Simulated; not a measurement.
# ZrS₂: crystal structure

ZrS₂ in the trigonal space group P3̄m1, a = 3.628 Å and c = 5.887 Å. The picture shows the structure after relaxing cell and atoms with PBEsol.

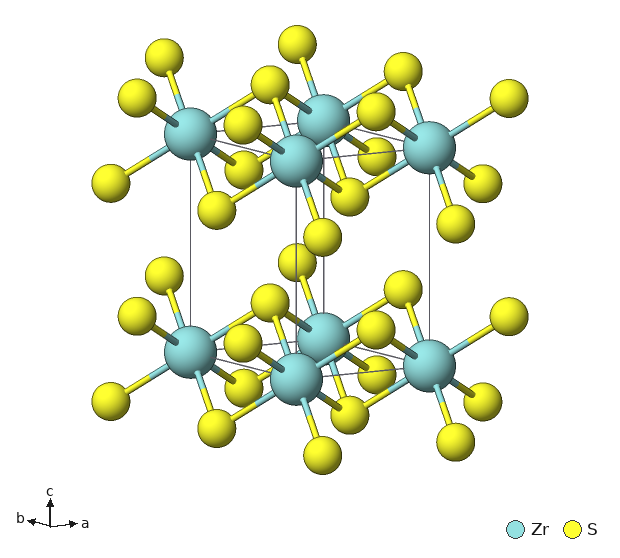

The frame is the conventional cell. Atoms beyond the cell are drawn where they complete the neighbours of those inside.

## Questions

1. How many S atoms surround each Zr, and how are they arranged?
2. And seen from S: to which atoms is it bound?
3. Which formula do these two numbers give?

## Answers

1. Six S, at the corners of an octahedron, 2.55 Å away.
2. To three Zr.
3. Each Zr has 6 bonds to S and each S has 3 to Zr, so there are 6/3 = 2 S for each Zr: ZrS₂.

Run time: 2.5 s on 4 threads of Arm Neoverse V1, shared host (cell relaxation, PBEsol, ZrS2, 3 atoms, k-mesh 9×9×4, cutoff 420 eV).
